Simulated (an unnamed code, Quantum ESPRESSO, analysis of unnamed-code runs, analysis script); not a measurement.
**Where H_O puts its levels in Li2O (Fm-3m) (Quantum ESPRESSO)**

At which Fermi levels does H_O in Li2O (Fm-3m) change its charge? Model: a cell of 81 host atoms with 1 O taken out and 1 H put in.

Calculated with Quantum ESPRESSO 7.5; Quantum ESPRESSO plane-wave DFT, PBEsol, GBRV 1.5 PBEsol potentials.

## 1. The structure

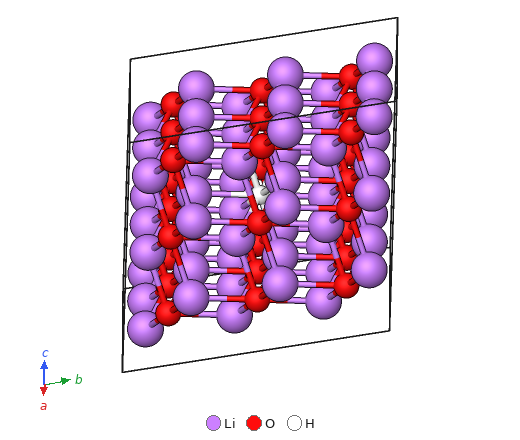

Start, viewed slightly off an axis; lithium purple, oxygen red, hydrogen white.

The cell holds 81 atoms: 54 Li, 26 O and 1 H. Cell: a = 9.719 Å, b = 9.719 Å, c = 9.719 Å, α = 60.0°, β = 60.0°, γ = 60.0°. It derives from Li2O (space group Fm-3m). Nearest the centre at fractional (0.667, 0.333, 0.667): H72 at 0.00 Å, Li31 at 1.98 Å, Li44 at 1.98 Å, Li68 at 1.98 Å, Li34 at 1.98 Å, Li62 at 1.98 Å, Li58 at 1.98 Å, Li40 at 1.98 Å.

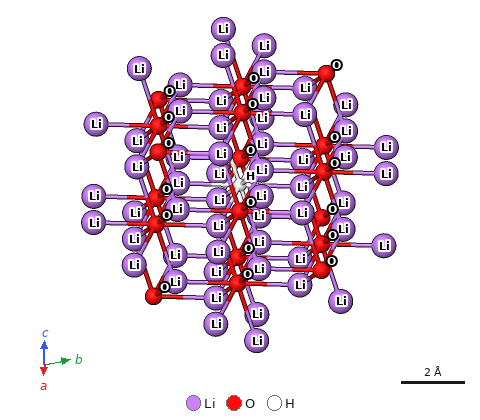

The atoms within 5 Å of the centre.

As a file:

```
CELL_PARAMETERS angstrom
0.00000 6.87259 6.87259
6.87259 0.00000 6.87259
6.87259 6.87259 0.00000
ATOMIC_POSITIONS crystal
Li 0.25000 0.25000 0.25000
Li 0.08333 0.08333 0.08333
O 0.00000 0.00000 0.00000
Li 0.25000 0.25000 0.58333
Li 0.08333 0.08333 0.41667
O 0.00000 0.00000 0.33333
Li 0.25000 0.25000 0.91667
Li 0.08333 0.08333 0.75000
O 0.00000 0.00000 0.66667
Li 0.25000 0.58333 0.25000
Li 0.08333 0.41667 0.08333
O 0.00000 0.33333 0.00000
Li 0.25000 0.58333 0.58333
Li 0.08333 0.41667 0.41667
O 0.00000 0.33333 0.33333
Li 0.25000 0.58333 0.91667
Li 0.08333 0.41667 0.75000
O 0.00000 0.33333 0.66667
Li 0.25000 0.91667 0.25000
Li 0.08333 0.75000 0.08333
O 0.00000 0.66667 0.00000
Li 0.25000 0.91667 0.58333
Li 0.08333 0.75000 0.41667
O 0.00000 0.66667 0.33333
Li 0.25000 0.91667 0.91667
Li 0.08333 0.75000 0.75000
O 0.00000 0.66667 0.66667
Li 0.58333 0.25000 0.25000
Li 0.41667 0.08333 0.08333
O 0.33333 0.00000 0.00000
Li 0.58333 0.25000 0.58333
Li 0.41667 0.08333 0.41667
O 0.33333 0.00000 0.33333
Li 0.58333 0.25000 0.91667
Li 0.41667 0.08333 0.75000
O 0.33333 0.00000 0.66667
Li 0.58333 0.58333 0.25000
Li 0.41667 0.41667 0.08333
O 0.33333 0.33333 0.00000
Li 0.58333 0.58333 0.58333
Li 0.41667 0.41667 0.41667
O 0.33333 0.33333 0.33333
Li 0.58333 0.58333 0.91667
Li 0.41667 0.41667 0.75000
O 0.33333 0.33333 0.66667
Li 0.58333 0.91667 0.25000
Li 0.41667 0.75000 0.08333
O 0.33333 0.66667 0.00000
Li 0.58333 0.91667 0.58333
Li 0.41667 0.75000 0.41667
O 0.33333 0.66667 0.33333
Li 0.58333 0.91667 0.91667
Li 0.41667 0.75000 0.75000
O 0.33333 0.66667 0.66667
Li 0.91667 0.25000 0.25000
Li 0.75000 0.08333 0.08333
O 0.66667 0.00000 0.00000
Li 0.91667 0.25000 0.58333
Li 0.75000 0.08333 0.41667
O 0.66667 0.00000 0.33333
Li 0.91667 0.25000 0.91667
Li 0.75000 0.08333 0.75000
O 0.66667 0.00000 0.66667
Li 0.91667 0.58333 0.25000
Li 0.75000 0.41667 0.08333
O 0.66667 0.33333 0.00000
Li 0.91667 0.58333 0.58333
Li 0.75000 0.41667 0.41667
O 0.66667 0.33333 0.33333
Li 0.91667 0.58333 0.91667
Li 0.75000 0.41667 0.75000
H 0.66667 0.33333 0.66667
Li 0.91667 0.91667 0.25000
Li 0.75000 0.75000 0.08333
O 0.66667 0.66667 0.00000
Li 0.91667 0.91667 0.58333
Li 0.75000 0.75000 0.41667
O 0.66667 0.66667 0.33333
Li 0.91667 0.91667 0.91667
Li 0.75000 0.75000 0.75000
O 0.66667 0.66667 0.66667
```

Screening for the image-charge correction: ε∞ = 2.94, ε0 = 7.43, from a response run on this crystal (DFPT, PBEsol, ph.x of Quantum ESPRESSO) at that run's own cell.

The cell's shortest repeat is 9.7 Å.

## 2. Quantum ESPRESSO: the charge states

Each charge needs its own total energy at its own relaxed structure. Quantum ESPRESSO starts from the structures that the unnamed code relaxed in the same cell. A uniform background keeps charged cells neutral.

Method: Quantum ESPRESSO plane-wave DFT, PBEsol, GBRV 1.5 PBEsol potentials. One state in full; the table below says how the others differ.

File pw.in:

```
&CONTROL
  calculation = 'relax'
  prefix = 'pwscf'
  outdir = './tmp'
  pseudo_dir = './pseudo'
  tprnfor = .true.
  disk_io = 'low'
  nstep = 70
  forc_conv_thr = 0.00078
  etot_conv_thr = 0.0001
/
&SYSTEM
  ibrav = 0
  nat = 81
  ntyp = 3
  ecutwfc = 40
  ecutrho = 324
  nbnd = 164
  occupations = 'fixed'
  tot_charge = -1
  nosym = .true.
/
&ELECTRONS
  conv_thr = 8d-08
  electron_maxstep = 100
  mixing_beta = 0.5
/
&IONS
  ion_dynamics = 'bfgs'
/
ATOMIC_SPECIES
Li     6.9400 li_pbesol_v1.4.uspp.F.UPF
O     15.9990 o_pbesol_v1.2.uspp.F.UPF
H      1.0080 h_pbesol_v1.4.uspp.F.UPF
CELL_PARAMETERS angstrom
   0.0000000000    6.8725859232    6.8725859232
   6.8725859232    0.0000000000    6.8725859232
   6.8725859232    6.8725859232    0.0000000000
ATOMIC_POSITIONS crystal
Li     0.2478307681    0.2517264749    0.2477829133
Li     0.0815629753    0.0842044598    0.0815240292
[... 12 atom lines left out ...]
O      0.0005167490    0.3355642300    0.3283147118
[... 15 atom lines left out ...]
Li     0.5788825516    0.2481488520    0.5788386504
[... 2 atom lines left out ...]
Li     0.5899665531    0.2453219141    0.9192009852
[... 4 atom lines left out ...]
O      0.3283538724    0.3355449694    0.0004659478
Li     0.5787891093    0.5936291990    0.5788341097
[... 3 atom lines left out ...]
Li     0.4053486356    0.4211027254    0.7517885790
[... 13 atom lines left out ...]
Li     0.9192319709    0.2452658605    0.5899917429
[... 3 atom lines left out ...]
Li     0.7545204374    0.0803769648    0.7544764922
[... 5 atom lines left out ...]
Li     0.7518677411    0.4210633115    0.4052815458
[... 2 atom lines left out ...]
Li     0.7546433579    0.4099441751    0.7546300085
H      0.8230365785    0.1774143498    0.8228744378
[... 8 atom lines left out ...]
O      0.6644829750    0.6711404258    0.6643668491
K_POINTS crystal
1
0.25 0.25 0.25 1.0
```

File pp_potential.in:

```
&INPUTPP
  prefix = 'pwscf'
  outdir = './tmp'
  filplot = 'potential.dat'
  plot_num = 11
/
&PLOT
  nfile = 1
  filepp(1) = 'potential.dat'
  iflag = 3
  output_format = 6
  fileout = 'potential.cube'
/
```

Run with:

```
> OMP_NUM_THREADS=1 mpirun -n 8 pw.x -in pw.in > pw.out
> OMP_NUM_THREADS=1 mpirun -n 8 pp.x -in pp_potential.in > pp_potential.out
```

Output:

```text
[shortened: banners, details of potentials and solvers, and blank lines are left out]
     one sub-group per band group will be used
     scalapack distributed-memory algorithm (size of sub-group:  2*  2 procs)
     bravais-lattice index     =            0
     lattice parameter (alat)  =      18.3668  a.u.
     unit-cell volume          =    4381.1400 (a.u.)^3
     number of atoms/cell      =           81
     number of atomic types    =            3
     number of electrons       =       320.00
     number of Kohn-Sham states=          164
     kinetic-energy cutoff     =      40.0000  Ry
     charge density cutoff     =     324.0000  Ry
     scf convergence threshold =      8.0E-08
     mixing beta               =       0.5000
     number of iterations used =            8  plain     mixing
     energy convergence thresh.=      1.0E-04
     force convergence thresh. =      7.8E-04
     Exchange-correlation= SLA  PW   PSX  PSC
                           (   1   4  10   8   0   0   0)
     nstep                     =           70
     crystal axes: (cart. coord. in units of alat)
               a(1) = (   0.000000   0.707107   0.707107 )
               a(2) = (   0.707107   0.000000   0.707107 )
               a(3) = (   0.707107   0.707107   0.000000 )
     PseudoPot. # 1 for Li read from file:
     li_pbesol_v1.4.uspp.F.UPF
     Pseudo is Ultrasoft, Zval =  3.0
     PseudoPot. # 2 for O  read from file:
     o_pbesol_v1.2.uspp.F.UPF
     Pseudo is Ultrasoft + core correction, Zval =  6.0
[...]
PseudoPot. # 3 for H  read from file:
     h_pbesol_v1.4.uspp.F.UPF
     Pseudo is Ultrasoft, Zval =  1.0
     atomic species   valence    mass     pseudopotential
     Li                3.00     6.94000     Li( 1.00)
     O                 6.00    15.99900     O ( 1.00)
     H                 1.00     1.00800     H ( 1.00)
     No symmetry found
     site n.     atom                  positions (alat units)
         1        Li     tau(   1) = (   0.3532065   0.3504518   0.3532403  )
[...]
number of k points=     1
                       cart. coord. in units 2pi/alat
        k(    1) = (   0.1767767   0.1767767   0.1767767), wk =   2.0000000
     Dense  grid:   431263 G-vectors     FFT dimensions: ( 108, 108, 108)
     Smooth grid:   149509 G-vectors     FFT dimensions: (  75,  75,  75)
     starting charge     294.6563, renormalised to     320.0000
     Self-consistent Calculation
     iteration #  1     ecut=    40.00 Ry     beta= 0.50
     total energy              =   -1621.20690986 Ry
     estimated scf accuracy    <       3.20394942 Ry
     iteration #  2     ecut=    40.00 Ry     beta= 0.50
[...]
total energy              =   -1621.36936605 Ry
     estimated scf accuracy    <       0.00000023 Ry
     iteration # 12     ecut=    40.00 Ry     beta= 0.50
[...]
k = 0.1768 0.1768 0.1768 ( 18717 PWs)   bands (ev):
   -39.6119 -39.5932 -39.5322 -39.5289 -39.5246 -39.5183 -39.5180 -39.5086
[...]
highest occupied, lowest unoccupied level (ev):     5.8823    8.1918
!    total energy              =   -1621.36936610 Ry
     estimated scf accuracy    <          6.5E-09 Ry
[...]
convergence has been achieved in  12 iterations
     Forces acting on atoms (cartesian axes, Ry/au):
     atom    1 type  1   force =     0.00010983    0.00037834    0.00010872
[...]
Total force =     0.003219     Total SCF correction =     0.000175
[...]
bfgs converged in   1 scf cycles and   0 bfgs steps
[...]
End of BFGS Geometry Optimization
     Final energy             =   -1621.3693660969 Ry
[...]
ATOMIC_POSITIONS (crystal)
Li               0.2478307681        0.2517264749        0.2477829133
[...]
JOB DONE.
```

Run time: 44 s. Hardware: 8 MPI ranks of Arm Neoverse V1, shared host; peak memory 1.8 GiB; 5.8 min of CPU time.

The runs, on 8 MPI ranks of Arm Neoverse V1, shared host:

| charge | moment held (μB) | k-points | occupations | outcome | force calls | largest force component (eV/Å) | time |
| --- | --- | --- | --- | --- | --- | --- | --- |
| −1 | no spin | one point at (¼, ¼, ¼) | fixed | converged | 1 | 0.018 | 44 s |
| +1 | no spin | one point at (¼, ¼, ¼) | fixed | converged | 1 | 0.016 | 40 s |
| +2 | 1 | one point at (¼, ¼, ¼) | fixed | converged | 1 | 0.016 | 99 s |
| 0 | 1 | one point at (¼, ¼, ¼) | fixed | converged | 1 | 0.0043 | 99 s |

## 3. Corrections and levels

A charged cell interacts with its periodic copies and the background. The energy of a point charge, screened by the host's static dielectric constant, removes the leading part. The potential at far atoms (Gaussian weight of 0.7 Å), less the host's and less the model's, gives a shift, which enters times the charge.

The host is the defect-free supercell at the same k-points; band edges come from the unit cell, dense mesh. Chemical potentials: H (H2 molecule), Li (bcc) and O (O2 molecule), in the same program.

Quantum ESPRESSO, by state, in eV:

| charge | moment (μB) | energy over the host, electrons at the valence top | point-charge term | shift at far sites | its spread | correction |
| --- | --- | --- | --- | --- | --- | --- |
| −1 | 0 | 431.298 | 0.323 | -0.046 | 0.036 | 0.369 |
| +1 | 0 | 423.093 | 0.323 | -0.129 | 0.038 | 0.194 |
| +2 | 1 | 423.223 | 1.294 | -0.251 | 0.068 | 0.792 |
| 0 | 1 | 427.955 | 0.000 | -0.105 | 0.042 | 0.000 |

Potentials at atomic sites for charge −1, some of the atoms:

| atom | distance from the model charge, at the starting site (Å) | potential less the host's (eV) | point-charge model (eV) |
| --- | --- | --- | --- |
| Li34 | 2.005 | 0.353 | 0.346 |
| Li31 | 2.070 | 0.322 | 0.317 |
| O15 | 3.267 | -0.083 | 0.015 |
| O69 | 3.276 | -0.171 | 0.014 |
| Li61 | 3.714 | -0.058 | -0.040 |
| Li43 | 3.790 | -0.123 | -0.047 |
| Li14 | 3.796 | -0.115 | -0.048 |
| Li64 | 3.812 | -0.206 | -0.049 |
| Li50 | 3.823 | -0.245 | -0.050 |
| O24 | 4.590 | -0.205 | -0.109 |
| Li28 | 4.974 | -0.110 | -0.090 |
| Li26 | 4.976 | -0.110 | -0.090 |
| Li49 | 4.996 | -0.186 | -0.090 |
| O36 | 5.589 | -0.095 | -0.109 |
| Li73 | 5.922 | -0.171 | -0.133 |
| Li32 | 5.934 | -0.189 | -0.113 |

Levels between the charges obtained, the lowest state of each, in eV from the valence top:

| level | corrected | uncorrected |
| --- | --- | --- |
| (+2/+1) | -0.728 | -0.130 |
| (+1/0) | 4.669 | 4.863 |
| (0/−1) | 3.712 | 3.343 |

Limit set by the element alone; other compounds of these elements are not counted. Chemical potentials from the elements' reference states: Li 0.00 eV, O -5.64 eV, H 0.00 eV. Formation energy by charge state (Li-rich; gap 4.89 eV):

| charge | at valence top (eV) | at conduction bottom (eV) | correction included (eV) |
| --- | --- | --- | --- |
| +2 | -2.48 | 7.30 | 0.79 |
| +1 | -3.21 | 1.68 | 0.19 |
| 0 | 1.46 | 1.46 | 0.00 |
| −1 | 5.17 | 0.28 | 0.37 |

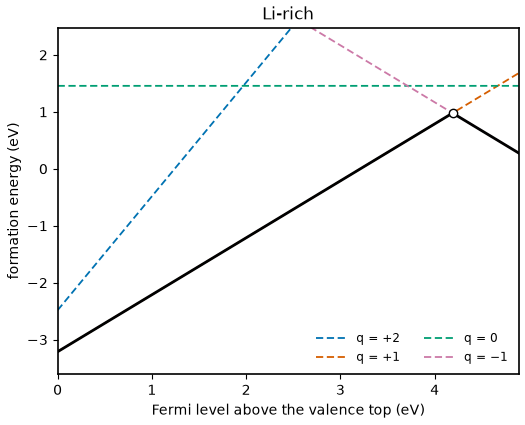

Formation energy against Fermi level; the thick line follows the lowest charge state and circles mark the transition levels.

Limit set by the element alone; other compounds of these elements are not counted. Chemical potentials from the elements' reference states: O 0.00 eV, Li -2.82 eV, H 0.00 eV. Formation energy by charge state (O-rich; gap 4.89 eV):

| charge | at valence top (eV) | at conduction bottom (eV) | correction included (eV) |
| --- | --- | --- | --- |
| +2 | 3.16 | 12.94 | 0.79 |
| +1 | 2.43 | 7.32 | 0.19 |
| 0 | 7.10 | 7.10 | 0.00 |
| −1 | 10.81 | 5.92 | 0.37 |

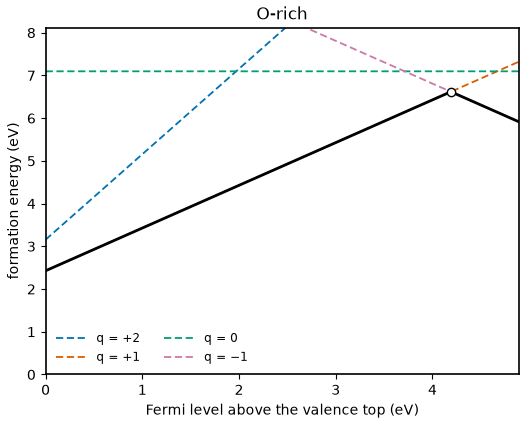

Formation energy against Fermi level; the thick line follows the lowest charge state and circles mark the transition levels.

## 4. What came out

- gap of the host: 4.89 eV
- level (plus 1/minus 1): 4.19 eV above the valence top
- formation energy at charge plus 1, Fermi level at the valence top, the exchanged atoms from their elements: 2.43 eV
- formation energy at charge 0, Fermi level at the valence top, the exchanged atoms from their elements: 7.10 eV
- formation energy at charge minus 1, Fermi level at the valence top, the exchanged atoms from their elements: 10.81 eV

What this shows: With Quantum ESPRESSO, H_O has (+1/−1) at 4.19 eV above the valence top, in a gap of 4.89 eV (charges −1 to +2 were run). The largest correction, 0.792 eV at charge +2, is 1.294 eV from the point charge and -0.501 eV from the shift. Of the steps between neighbouring charges, (+2/+1) (-0.73 eV) lies outside the gap. Where such a step puts a carrier into a host band, it costs more at these k-points than at the band edge (no band-filling term is applied), and its value means little; where the carrier stays bound, the too small gap or a large relaxation puts the step outside. The step into charge 0 lies higher than the step out of it, so by these energies that charge is never the lowest (negative-U order). (+1/0) stands at 4.67 eV corrected and at 4.97 eV with the shift of the neutral cell alone; the second value is within 0.25 eV of a band edge or past it. The correction assumes a bound carrier. At charge +2 the lowest empty level stands within 0.1 eV of the host's valence top or under it, so that hole isn't clearly bound. The largest move off an ideal site is 0.1 Å at charge +2 and 2.2 Å at −1; each charge was relaxed from one start, so a lower structure may have been missed. At some charges H72 ends up to 2.1 Å off the site that it was put on. The potential shift scatters over the far sites; times the charge that is up to 0.14 eV, a measure of how far the corrections hold. Under Li-rich conditions the lowest formation energy of the charges run is negative for Fermi levels from 0.00 to 3.21 eV. The foreign element is taken from its own standard phase; compounds that it forms with the host's elements would lower its chemical potential, for oxides and fluorides by several eV, and raise these energies as much. The elemental reference is the H2 molecule and O2 molecule, taken at 0 K, with no correction of the binding and no zero-point energy. Limits: one k-point off the zone centre stands for the whole zone; the host was not tested for a distortion of lower energy; PBEsol makes the gap too small and tends to spread out bound carriers.

[Logs are printed without paths, hosts, clocks, repeated set-up lines and the standing remarks that a program may print on its own settings, such as how far it seeks lower states.]

[Hosts, paths, dates, database ids (printed as entryN), source tags and the programs' standing remarks are cut or masked in the printed files.]

[Where a table of states has a column of steps, it counts the stored structures, which are thinned; the runs took as many ionic steps or more.]

[For some hosts the program warned that the k-mesh of the response run may be too coarse for force constants and the static dielectric constant; such warnings are not shown here.]
